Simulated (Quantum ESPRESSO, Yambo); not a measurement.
Related calculations, starting from MgH2 (P4_2/mnm).

The structure is tetragonal, space group P4_2/mnm (No. 136). The conventional cell has a = 4.517 Å, b = 4.517 Å, c = 3.020 Å, α = 90.00°, β = 90.00°, γ = 90.00°. Nearest to Mg lie 6 H at 1.95 Å. Nearest to H lie 3 Mg at 1.95 Å. Farther neighbours are not listed.

```
Mg H
1.0
     4.51680    0.00000    0.00000
     0.00000    4.51680    0.00000
     0.00000    0.00000    3.02050
Mg H
2 4
Direct
  0.00000 0.00000 0.00000
  0.50000 0.50000 0.50000
  0.30600 0.30600 0.00000
  0.19400 0.80600 0.50000
  0.69400 0.69400 0.00000
  0.80600 0.19400 0.50000
```

The cell and positions come from the Crystallography Open Database and are kept as given unless a step says otherwise.

G0W0 on PBE (4×4×4 mesh, Godby-Needs plasmon pole) with the bands raised and the other setting held. Program: Yambo 5.3.0.

| run | 1000 / bands | G0W0 gap (eV) |
| --- | --- | --- |
| 407 bands, screening to 163.3 eV | 2.457 | 5.973 |
| 295 bands, screening to 163.3 eV | 3.39 | 5.972 |
| 195 bands, screening to 163.3 eV | 5.128 | 5.961 |
| 61 bands, screening to 163.3 eV | 16.39 | 5.862 |
| 34 bands, screening to 163.3 eV | 29.41 | 5.834 |

**Question.** Fit the values against 1000 / bands by a straight line and predict the withheld run, 112 bands, screening to 163.3 eV (1000 / bands = 8.929). How good is the prediction?

Least squares: the means are x = 11.36 and y = 5.920 eV; Σ(x − x̄)(y − ȳ) = -2.997 and Σ(x − x̄)² = 532.8, so the slope is -0.005625.

G0W0: 5.984 −0.00562 x eV, with an r.m.s. residual of 0.016 eV. It predicts 5.934 eV; the run gave 5.915 eV, a miss of −0.019 eV, 14 % of the range of the series. The form holds roughly.

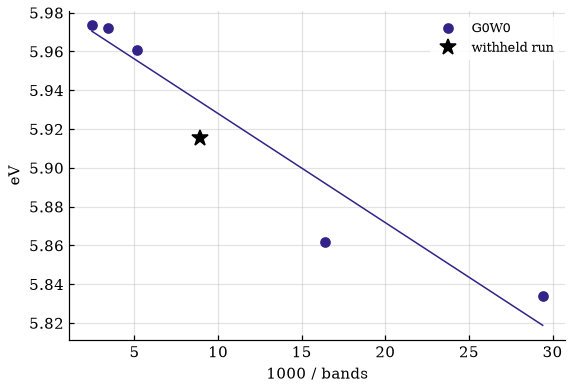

The fit and the withheld run.

An intercept here is a limit in this one setting alone. Bands and cutoff are coupled, so one setting never gives the basis limit.

Limits: not at the basis limit; coarse k mesh.

Measured cost of this study's runs, whether or not they are used above (PBE, MgH2, 6 atoms, cutoff 76 Ry), on shared hosts:

| program | run | k-mesh | bands | hardware | wall time |
| --- | --- | --- | --- | --- | --- |
| Quantum ESPRESSO's pw.x | SCF | 4×4×6 | – | 8 MPI ranks of AMD EPYC 7R43 (Zen 3) | 5.7 s |
| Quantum ESPRESSO's pw.x | states at fixed density | 4×4×4 | 407 | 8 MPI ranks of AMD EPYC 7R43 (Zen 3) | 88 s |

Each time is that of one step. Some steps read the files of earlier runs, which need not all be listed here.

[Paths, hosts, dates, memory and timing lines, banners, echoed tables and standing remarks are left out of the program output.]

[Logs are printed without paths, hosts, clocks, repeated set-up lines and the standing remarks that a program may print on its own settings, such as how far it seeks lower states.]

[Runs of the session that timed out or met a known fault of the program may be left out.]

[Hosts, paths, dates, database ids (printed as entryN), source tags and the programs' standing remarks are cut or masked in the printed files.]

[This study's Quantum ESPRESSO runs used version 7.5.]
